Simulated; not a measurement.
# LaSiPt: from the listed structure to its properties, part 2 of 3

This session takes LaSiPt and sets out to relax cell and atoms and see whether it has a gap, which orbitals make up the states near it and how charge is shared.

DFT r2SCAN, scalar-relativistic, plane waves, PAW. The steps go on from the part before.

**3. Relaxing cell and atoms**

Contents of input.yaml:

```yaml
crystal:
  lattice:
    - [-2.13486249, 2.13486249, 7.30563825]
    - [2.13486249, -2.13486249, 7.30563825]
    - [2.13486249, 2.13486249, -7.30563825]
  atoms:
    - { symbol: La, position: [0.32996413, 0.32996413, 0.0] }
    - { symbol: La, position: [0.07996413, 0.57996413, 0.5] }
    - { symbol: Si, position: [0.74962576, 0.74962576, 0.0] }
    - { symbol: Si, position: [0.49962576, 0.99962576, 0.5] }
    - { symbol: Pt, position: [0.91740911, 0.91740911, 0.0] }
    - { symbol: Pt, position: [0.66740911, 0.16740911, 0.5] }
basis:
  ecutwfc: 500
kpoints:
  mp_grid: { grid: [12, 12, 12] }
hamiltonian:
  xc: r2scan
scf:
  occupations: { method: gaussian, width: 0.1 }
output:
  forces: true
  stress: true
  eigenvalues: true
  write_density: true
  write_potential: true
  elf: true
  volumetric_format: npy
relax:
  adjacent_minimum: "off"
  f_tol: 0.005
  max_steps: 80
  cell: { stress_tol: 0.05 }
```

On the command line:

```bash
> dft run input.yaml --threads 4 --pin off --max-ram 10240MiB --backend cpu --events-out ev --progress --plain --runs-dir out
```

Standard output:

```text
Warning: RAYON_NUM_THREADS=4 ignored (pool sized by the plan → 4); use --threads N
basis.fft_grid_basis auto: the FFT boxes are laid along the combinations [[1, -1, 0], [0, 1, 0], [1, 0, 1]] of the cell's own vectors, 6.038, 7.905 and 4.270 Å long. The dense box has 45×60×32 points. Along the cell's own vectors, as sized, it would have 60×60×60, 2.50 times as many. Of the 8 symmetry operations that the crystal satisfies within crystal.symmetry.tolerance (time reversal apart; of a slab, those that keep its plane) the dense box along the cell's own vectors carries 8, and the one as laid loses 7 of those. basis.fft_grid_basis: typed keeps the cell's own vectors: state it where this run's energies or levels are differenced outside the engine with another run's, or held beside a run that keeps those vectors. Those combinations have planes normal to reciprocal vector 3, as the cell's own vectors have. Each planar average written beside output.write_density, output.write_potential has a row for each plane of the box: 32. The volumetric files lie along those combinations, not along the cell's own vectors: a cube or XSF file states them, and fields.json those of NumPy files.
Engine: dft, aarch64-unknown-linux-gnu
Pseudopotentials: kind: paw
Pseudopotential: La, paw, valence charge 11, recommended cutoff 500 eV (meta_gga), La.paw
Pseudopotential: Si, paw, valence charge 4, recommended cutoff 500 eV (meta_gga), Si.paw
Pseudopotential: Pt, paw, valence charge 18, recommended cutoff 500 eV (meta_gga), Pt.paw
Functional definition: r2SCAN
  parameter k0 = 0.174
  parameter k1 = 0.065
  parameter a1 = 4.9479
  exchange = r2scan_x(k0 = k0, k1 = k1, a1 = a1)
  correlation = r2scan_c
Crystal: 6 atoms, lattice volume = 133.186 Å³
Basis set: ecut = 500 eV, 3387 PW (Γ), FFT grids on a1−a2, a2, a1+a3, exchange–correlation on 180×240×128 points (64 copies of the dense FFT grid, shifted against one another)
Bands: 40, of which v1, the nominal top of the filled ones, is band 33 counted from 1 (32 counted from 0)
Symmetry: 8 space group operations
Space group: I41md (ITA 109), of the structure as read, at distance tolerance 5.1e-5 Å
k-points: 163 of 1728 (time reversal used)
Non-local potential: La, projectors of the file, l = 0: 3, l = 1: 2, l = 2: 2, l = 3: 3
Non-local potential: Si, projectors of the file, l = 0: 2, l = 1: 2, l = 2: 2
Non-local potential: Pt, projectors of the file, l = 0: 3, l = 1: 2, l = 2: 2, l = 3: 1
PAW form: soft (Blöchl's): semilocal exchange-correlation on the pseudo side does not see the compensation charge
PAW frozen core: La, regenerated for the run's functional (the file was generated under x = pbe(κ = 0.804, μ = 0.2195149727645171), c = pbe(β = 0.06672455060314922))
PAW frozen core: Si, regenerated for the run's functional (the file was generated under x = pbe(κ = 0.804, μ = 0.2195149727645171), c = pbe(β = 0.06672455060314922))
PAW frozen core: Pt, regenerated for the run's functional (the file was generated under x = pbe(κ = 0.804, μ = 0.2195149727645171), c = pbe(β = 0.06672455060314922))
PAW one-centre angular grid: La, 974 points (default); XC on 160 Gauss nodes
PAW one-centre angular grid: Si, 302 points (default); XC on 160 Gauss nodes
PAW one-centre angular grid: Pt, 590 points (default); XC on 160 Gauss nodes
Initial density: superposition of atomic densities (neutral atoms: chi_scale 0, normalization atom), corrected by the library's trained network
Initial wavefunctions: pseudopotential atomic-orbital guess
Functional: x = r2scan, c = r2scan; τ floored in thin density (d = 2e-4 eV/Å³)
SCF iter   1: F=—  HF=-38888.536323 eV  |F-HF|=—  |Δ(HF+E_count)|=         —  Δρ=1.51e-2  dr2=6.03e-1  dr2_τ=9.02e-2  ethr=1.77e-3  ⟨swp⟩=6.7  Hψ=27630  notcnv=0
preconditioner: auto → Kerker (q_TF=auto, 2.427 Å⁻¹)  [metal: Δε(μ)=0.009 eV  Ē_g=9.270 eV  σ=0.100 eV  W_gap=0.05  n_scr=32 (ndim 8)  ℏωp=21.8 eV  f_vac=0.000  D(μ)=3.34/eV (n_scr^D=24)]
SCF iter   2: F=—  HF=-38888.569722 eV  |F-HF|=—  |Δ(HF+E_count)|=   3.34e-2  Δρ=5.17e-3  dr2=6.75e-2  dr2_τ=1.76e-2  ethr=9.13e-4  ⟨swp⟩=3.6  Hψ=11808  notcnv=0  defer=298
SCF iter   3: F=—  HF=-38888.565970 eV  |F-HF|=—  |Δ(HF+E_count)|=   3.75e-3  Δρ=2.60e-3  dr2=1.68e-2  dr2_τ=3.11e-4  ethr=1.02e-4  ⟨swp⟩=3.5  Hψ=9694  notcnv=0  defer=298
SCF iter   4: F=—  HF=-38888.564134 eV  |F-HF|=—  |Δ(HF+E_count)|=   1.84e-3  Δρ=5.67e-4  dr2=7.30e-4  dr2_τ=1.41e-5  ethr=2.54e-5  ⟨swp⟩=3.0  Hψ=10148  notcnv=0  defer=298
SCF iter   5: F=—  HF=-38888.564179 eV  |F-HF|=—  |Δ(HF+E_count)|=   4.58e-5  Δρ=1.69e-4  dr2=5.72e-5  dr2_τ=3.31e-6  ethr=1.11e-6  ⟨swp⟩=2.0  Hψ=10114  notcnv=0  defer=298
SCF iter   6: F=—  HF=-38888.564303 eV  |F-HF|=—  |Δ(HF+E_count)|=   1.23e-4  Δρ=5.75e-5  dr2=9.02e-6  dr2_τ=5.94e-7  ethr=8.66e-8  ⟨swp⟩=2.0  Hψ=9001  notcnv=0  defer=298
SCF iter   7: F=—  HF=-38888.564302 eV  |F-HF|=—  |Δ(HF+E_count)|=   9.41e-8  Δρ=1.91e-5  dr2=9.19e-7  dr2_τ=1.01e-7  ethr=1.37e-8  ⟨swp⟩=2.0  Hψ=8991  notcnv=0  defer=298
SCF iter   8: F=-38888.564302 eV  HF=-38888.564302 eV  |F-HF|=5.86e-8  |Δ(HF+E_count)|=   6.26e-8  Δρ=6.90e-6  dr2=9.64e-8  dr2_τ=3.65e-9  ethr=1.52e-10  ⟨swp⟩=20.9  Hψ=54683  notcnv=0
SCF 1 converged in 8 iterations: F = -38888.564302 eV  dr2 = 9.64e-8
  Residual-converged pass: ⟨swp⟩=1.0  Hψ=7174  notcnv=0  max |occ|·‖R‖ = 7.1e-9 eV (tolerance 1.0e-8 eV)  dr2=9.64e-8  dr2_τ=3.65e-9  dr2_onsite=3.40e-9  max |Δocc| = 2.4e-10
relax step   1: F+E_penalty+E_count = -38888.56430229 eV  Δ(F+E_penalty+E_count) = +0.000e0 eV  max|allowed force component| = 1.302e-2 eV/Å  Δτ_max = 0.0000 Å  P = +0.123 GPa  Ω = 133.186 Å³  (8 SCF iters, dr2 threshold 1.00e-7 eV, accepted)
Crystal: 6 atoms, lattice volume = 133.519 Å³
Initial density: handed on by an earlier stage of this run
Initial wavefunctions: those handed on with the density
iter 1 solved again at ethr=7.55e-7 eV; its pass at ethr=3.10e-3 eV (dr2=4.98e-4 eV) is discarded
SCF iter   1: F=—  HF=-38888.562754 eV  |F-HF|=—  |Δ(HF+E_count)|=         —  Δρ=4.61e-4  dr2=4.85e-4  dr2_τ=2.16e-3  ethr=7.55e-7  ⟨swp⟩=2.8  Hψ=38935  notcnv=0
preconditioner: auto → Kerker (q_TF=auto, 2.426 Å⁻¹)  [metal: Δε(μ)=0.002 eV  Ē_g=9.004 eV  σ=0.100 eV  W_gap=0.01  n_scr=32 (ndim 8)  ℏωp=21.8 eV  f_vac=0.000  D(μ)=3.56/eV (n_scr^D=24)]
SCF iter   2: F=—  HF=-38888.564300 eV  |F-HF|=—  |Δ(HF+E_count)|=   1.55e-3  Δρ=2.19e-4  dr2=6.24e-5  dr2_τ=2.09e-5  ethr=7.35e-7  ⟨swp⟩=2.0  Hψ=11253  notcnv=0
SCF iter   3: F=—  HF=-38888.564413 eV  |F-HF|=—  |Δ(HF+E_count)|=   1.13e-4  Δρ=1.28e-4  dr2=2.63e-5  dr2_τ=1.01e-6  ethr=9.46e-8  ⟨swp⟩=1.0  Hψ=6520  notcnv=0
SCF iter   4: F=—  HF=-38888.564411 eV  |F-HF|=—  |Δ(HF+E_count)|=   1.42e-6  Δρ=2.50e-5  dr2=1.10e-6  dr2_τ=5.40e-8  ethr=3.98e-8  ⟨swp⟩=2.0  Hψ=9293  notcnv=0
SCF iter   5: F=-38888.564412 eV  HF=-38888.564412 eV  |F-HF|=1.04e-8  |Δ(HF+E_count)|=   1.19e-7  Δρ=5.32e-6  dr2=7.62e-8  dr2_τ=7.46e-9  ethr=1.36e-10  ⟨swp⟩=11.4  Hψ=55255  notcnv=0
SCF 2 converged in 5 iterations: F = -38888.564412 eV  dr2 = 7.62e-8
relax step   2: F+E_penalty+E_count = -38888.56441156 eV  Δ(F+E_penalty+E_count) = -1.093e-4 eV  max|allowed force component| = 8.130e-3 eV/Å  Δτ_max = 0.0020 Å  P = -0.135 GPa  Ω = 133.519 Å³  energy of the carried Pulay correction = -7.658e-5 eV  (5 SCF iters, dr2 threshold 8.99e-8 eV, accepted)
Crystal: 6 atoms, lattice volume = 133.379 Å³
iter 1 solved again at ethr=1.28e-7 eV; its pass at ethr=3.10e-3 eV (dr2=8.46e-5 eV) is discarded
SCF iter   1: F=—  HF=-38888.564296 eV  |F-HF|=—  |Δ(HF+E_count)|=         —  Δρ=1.86e-4  dr2=8.94e-5  dr2_τ=1.04e-4  ethr=1.28e-7  ⟨swp⟩=2.0  Hψ=36797  notcnv=0
preconditioner: auto → Kerker (q_TF=auto, 2.426 Å⁻¹)  [metal: Δε(μ)=0.001 eV  Ē_g=9.004 eV  σ=0.100 eV  W_gap=0.01  n_scr=32 (ndim 8)  ℏωp=21.8 eV  f_vac=0.000  D(μ)=3.56/eV (n_scr^D=24)]
SCF iter   2: F=—  HF=-38888.564427 eV  |F-HF|=—  |Δ(HF+E_count)|=   1.30e-4  Δρ=6.54e-5  dr2=5.82e-6  dr2_τ=3.91e-6  ethr=1.28e-7  ⟨swp⟩=3.0  Hψ=12032  notcnv=0
SCF iter   3: F=—  HF=-38888.564525 eV  |F-HF|=—  |Δ(HF+E_count)|=   9.86e-5  Δρ=3.79e-5  dr2=2.47e-6  dr2_τ=8.29e-8  ethr=8.81e-9  ⟨swp⟩=1.0  Hψ=6520  notcnv=0
SCF iter   4: F=—  HF=-38888.564525 eV  |F-HF|=—  |Δ(HF+E_count)|=   3.60e-7  Δρ=6.49e-6  dr2=6.76e-8  dr2_τ=5.19e-9  ethr=3.75e-9  ⟨swp⟩=2.0  Hψ=9294  notcnv=0
SCF iter   5: F=-38888.564525 eV  HF=-38888.564525 eV  |F-HF|=8.66e-10  |Δ(HF+E_count)|=   2.11e-8  Δρ=1.60e-6  dr2=5.10e-9  dr2_τ=3.39e-10  ethr=8.05e-11  ⟨swp⟩=11.9  Hψ=48888  notcnv=0
SCF 3 converged in 5 iterations: F = -38888.564525 eV  dr2 = 5.10e-9
relax step   3: F+E_penalty+E_count = -38888.56452495 eV  Δ(F+E_penalty+E_count) = -1.134e-4 eV  max|allowed force component| = 3.747e-3 eV/Å  Δτ_max = 0.0009 Å  P = -0.018 GPa  Ω = 133.379 Å³  energy of the carried Pulay correction = -4.436e-5 eV  (5 SCF iters, dr2 threshold 5.31e-8 eV, accepted)
Initial wavefunctions: pseudopotential atomic-orbital guess (no wavefunctions were taken with the density)
iter 1 solved again at ethr=6.25e-7 eV; its pass at ethr=3.10e-3 eV (dr2=4.13e-4 eV) is discarded
SCF iter   1: F=—  HF=-38888.564442 eV  |F-HF|=—  |Δ(HF+E_count)|=         —  Δρ=4.60e-5  dr2=6.09e-8  dr2_τ=2.51e-8  ethr=6.25e-7  ⟨swp⟩=3.0  Hψ=42412  notcnv=0
eigensolver tolerance schedule: the retry pair's looser diagonalisation over-reported the residual by 6772.98 of it (diagonalisation noise at an unbounded share of the residual, at the tolerance the schedule requests for it); recorded, not acted on — ethr = c·dr2/N_el stays at c = 1.0e-1
preconditioner: auto → Kerker (q_TF=auto, 2.426 Å⁻¹)  [metal: Δε(μ)=0.002 eV  Ē_g=9.005 eV  σ=0.100 eV  W_gap=0.01  n_scr=32 (ndim 8)  ℏωp=21.8 eV  f_vac=0.000  D(μ)=3.56/eV (n_scr^D=24)]
SCF iter   2: F=—  HF=-38888.564567 eV  |F-HF|=—  |Δ(HF+E_count)|=   1.25e-4  Δρ=2.32e-5  dr2=1.63e-8  dr2_τ=2.01e-7  ethr=9.23e-11  ⟨swp⟩=3.0  Hψ=15596  notcnv=0
SCF iter   3: F=—  HF=-38888.564574 eV  |F-HF|=—  |Δ(HF+E_count)|=   7.35e-6  Δρ=1.67e-6  dr2=2.00e-9  dr2_τ=1.14e-9  ethr=2.47e-11  ⟨swp⟩=2.0  Hψ=10657  notcnv=0
SCF iter   4: F=—  HF=-38888.564574 eV  |F-HF|=—  |Δ(HF+E_count)|=   2.58e-8  Δρ=4.59e-7  dr2=2.90e-10  dr2_τ=1.93e-11  ethr=3.03e-12  ⟨swp⟩=2.0  Hψ=9984  notcnv=0
SCF iter   5: F=-38888.564574 eV  HF=-38888.564574 eV  |F-HF|=7.28e-12  |Δ(HF+E_count)|=  6.48e-10  Δρ=1.56e-7  dr2=5.82e-11  dr2_τ=3.96e-12  ethr=1.00e-12  ⟨swp⟩=13.6  Hψ=38164  notcnv=0
SCF 4 converged in 5 iterations: F = -38888.564574 eV  dr2 = 5.82e-11
relax step   4: F+E_penalty+E_count = -38888.56457392 eV  Δ(F+E_penalty+E_count) = -4.897e-5 eV  max|allowed force component| = 3.731e-3 eV/Å  Δτ_max = 0.0000 Å  P = -0.018 GPa  Ω = 133.379 Å³  stress off target by 2.29e-2 GPa  SCF on the basis re-selected at this cell (its energy is not comparable with the rows above)  (5 SCF iters)
basis re-selected at this cell: Δ(F+E_penalty+E_count) = -4.897e-5 eV, ΔP = +0.000 GPa vs the last step (what re-selecting the basis moved, of the pressure what is left beyond the Pulay correction that the steps carried, after the strain that the cell walked since its last selection, with what the two solves' SCF thresholds leave and, on support functions, any second-order correction that the steps lacked; it is no measure of the basis error at this ecutwfc). This SCF's stress stands 2.29e-2 GPa from its target on what of the cell is left free (relax.cell.stress_tol is 5.00e-2 GPa) and its largest allowed force component is 3.73e-3 eV/Å (relax.f_tol is 5.00e-3 eV/Å): within both
SCF converged after 5 iterations
Free energy (F): -38888.564574 eV
Harris-Foulkes:  -38888.564574 eV  (|F-HF|=7.28e-12)
Internal energy: -38888.546780 eV  (E = F + TS)
E sigma→0 (E₀):  -38888.555677 eV
Entropy (-TS):   -0.017794 eV (-2.966 meV/atom)
Fermi energy:    13.393660 eV
--- Per-component energies (eV) ---
  E_band       = -638.952337
  E_kinetic    = 1744.822570
  E_local      = -5649.471274  (includes V_loc(G=0)·N_el)
  E_nonlocal   = 637.711634
  E_hartree    = 2197.018599
  E_xc         = -871.689705
  E_vxc        = -1102.534223  (∫ρ·V_xc dr)
  E_paw        = -30874.267752  (= ΣΔE_a)
  E_vpaw       = -728.182676  (= ΣTr[D̂ρ^β])
  E_aug_tail   = 0.000309  (compensation charges beyond the density's cutoff)
  E_vtau       = 64.663750  (kinetic-family band-sum trace: ∫τ·v_τ [+ j·A + Jᵃ·Aᵃ] dr)
  E_ewald      = -6072.192332
  E_core_change = -0.478830  (= ΣΔE_core)
  E_smearing   = -0.017794  (= −TS)
  E_closure    = 0.000000  (closes the sum)
  Σ components = -38888.564574   (vs F -38888.564574, Δ=0.00e0)
--- Forces (eV/Å), atoms counted from 1 ---
  atom   1  La    -0.00000000    -0.00000000    -0.00154172
  atom   2  La    -0.00000000    -0.00000000    -0.00154172
  atom   3  Si    -0.00000000     0.00000000    -0.00218952
  atom   4  Si     0.00000000     0.00000000    -0.00218952
  atom   5  Pt     0.00000000     0.00000000     0.00373019
  atom   6  Pt    -0.00000000     0.00000000     0.00373019
  max |Σ_I F_I| component: 2.11e-6 eV/Å
--- Stress (GPa, compression-positive) ---
       -0.014885      -0.000000       0.000000
       -0.000000      -0.014885      -0.000000
        0.000000      -0.000000      -0.022940
  P = ⅓ Tr σ = -0.0176 GPa (-0.176 kbar)
--- Band table (eV; the first three rows and the last of 163) ---
  k-point 0: bands = ["-87.2493", "-87.2492", "-40.9236", "-40.9213", "-40.9180", "-40.9180", "-40.7639", "-40.7639", "-20.2161", "-20.1782", "-3.8796", "-3.4539", "-3.4539", "-3.3995", "-3.3995", "-3.3876", "3.4875", "5.2140", "7.9426", "8.1690", "8.7934", "8.7934", "9.3226", "9.4400", "9.6928", "9.7307", "9.7307", "9.9628", "10.3722", "12.8990", "12.8990", "13.7438", "13.7503", "13.7503", "14.1019", "14.2955", "15.7890", "15.7890", "15.8683", "15.9324"]
  k-point 1: bands = ["-87.2493", "-87.2492", "-40.9235", "-40.9213", "-40.9181", "-40.9181", "-40.7640", "-40.7640", "-20.2130", "-20.1768", "-3.8615", "-3.4835", "-3.4716", "-3.4325", "-3.4193", "-3.3801", "3.6308", "5.2193", "7.9907", "8.2145", "8.7116", "8.8585", "9.3519", "9.3751", "9.5957", "9.7648", "9.9277", "9.9549", "10.3408", "12.4658", "12.8075", "13.4182", "13.4549", "14.1370", "14.3728", "14.4774", "15.6606", "15.7684", "15.8699", "15.9249"]
  k-point 2: bands = ["-87.2493", "-87.2492", "-40.9234", "-40.9214", "-40.9183", "-40.9183", "-40.7641", "-40.7641", "-20.2047", "-20.1733", "-3.8136", "-3.5551", "-3.5178", "-3.5008", "-3.4693", "-3.3787", "3.9925", "5.2350", "8.0512", "8.3395", "8.5635", "9.0587", "9.2791", "9.3879", "9.6471", "9.7933", "9.9123", "10.0221", "10.4378", "11.9470", "12.2020", "12.9299", "13.3904", "14.1361", "14.7277", "15.0228", "15.4156", "15.7222", "15.7631", "15.8499"]
  k-point 162: bands = ["-87.2493", "-87.2493", "-40.9224", "-40.9224", "-40.9180", "-40.9180", "-40.7639", "-40.7639", "-20.1972", "-20.1972", "-3.6462", "-3.6462", "-3.4694", "-3.4694", "-3.3834", "-3.3834", "4.2513", "4.2513", "8.0723", "8.0723", "8.6874", "8.6874", "9.4583", "9.4583", "9.8231", "9.8231", "9.8793", "9.8793", "11.6845", "11.6845", "12.8789", "12.8789", "13.7697", "13.7697", "14.3134", "14.3134", "15.7899", "15.7899", "15.9605", "15.9605"]
--- Relaxed structure (3 steps of the walk, 3 accepted, 1 SCFs on fresh bases) ---
  F+E_penalty+E_count = -38888.56457392 eV   max|allowed force component| = 3.731e-3 eV/Å   (the final SCF, on the basis selected at the relaxed cell)
  cell:  # Å, volume = 133.3786 Å³
    - [-2.1377866002788535, 2.1377866002788535, 7.29620977333836]
    - [2.1377866002788535, -2.1377866002788535, 7.29620977333836]
    - [2.1377866002788535, 2.1377866002788535, -7.29620977333836]
  atoms:
    - { symbol: La, position: [0.3299174327238117, 0.3299174327238117, 2.0234526074682528e-35] }
    - { symbol: La, position: [0.07991743272381162, 0.5799174327238116, 0.5] }
    - { symbol: Si, position: [0.7495347483251283, 0.7495347483251283, 3.1852032513940058e-34] }
    - { symbol: Si, position: [0.49953474832512806, 0.999534748325128, 0.5] }
    - { symbol: Pt, position: [0.9175468189510602, 0.9175468189510602, -3.295502363300483e-34] }
    - { symbol: Pt, position: [0.6675468189510602, 0.1675468189510602, 0.5] }
```

It took 7.1 min on 4 threads of Arm Neoverse N1, shared host; peak memory 1.4 GiB.

Relaxation path:

| step | energy from step 1 (eV/cell) | largest force component (eV/Å) | pressure (GPa) | volume (Å³) |
| --- | --- | --- | --- | --- |
| 1 | 0.0000 | 0.0130 | 0.12 | 133.19 |
| 2 | -0.0001 | 0.0081 | -0.13 | 133.52 |
| 3 | -0.0002 | 0.0037 | -0.02 | 133.38 |
| 4 | -0.0003 | 0.0037 | -0.02 | 133.38 |

Step 1 is the start. Step 4 repeats the geometry before it on a plane-wave basis chosen anew for that cell, so its energy need not be comparable with the rows above.

Lengths and angles in the start's conventional setting:

|  | before | after | change |
| --- | --- | --- | --- |
| a (Å) | 4.270 | 4.276 | +0.1 % |
| b (Å) | 4.270 | 4.276 | +0.1 % |
| c (Å) | 14.611 | 14.592 | -0.1 % |
| volume (Å³/atom) | 22.20 | 22.23 | +0.1 % |
| shortest distance (Å) | 2.450 | 2.450 | 0.0 % |
| space group (0.01 Å) | I4_1md | I4_1md | same |

The run keeps the 8 symmetry operations of the start, so it could not have lowered the symmetry.

Axes a, b and c in the maps are those of this run's conventional cell (a, b, c = 4.276, 4.276, 14.592 Å).

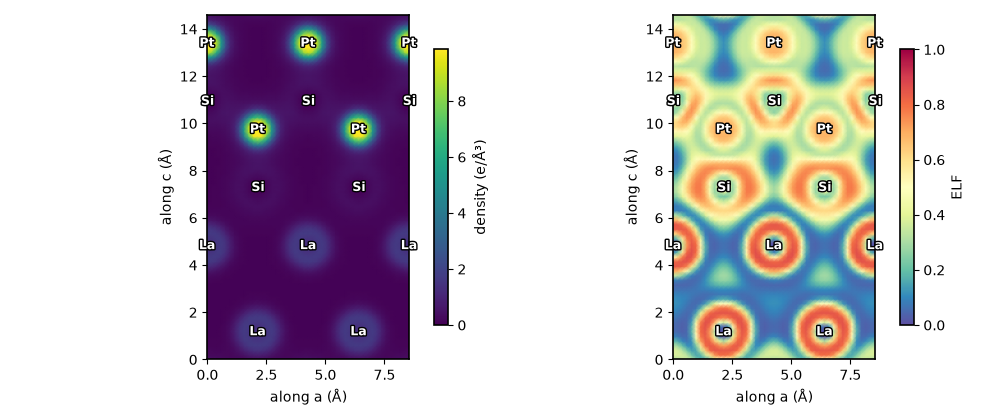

Density (left) and ELF (right) in a lattice plane of the grid's cell (edges 4.28 and 14.59 Å, at 0.000 of the third edge), which holds La and Si and Pt. Only atoms in the plane are labelled; the density scale stops at 9.84 e/Å³. Both are smooth fields of the valence electrons: close to the nuclei they are not physical.

The highest ELF values outside the cores: 0.78 beside Si, off the lines to its neighbours, 1.2 Å from Si; 0.75 on the Si–Pt line, 0.9 Å from Si.

(Continued in part 3 of 3.)
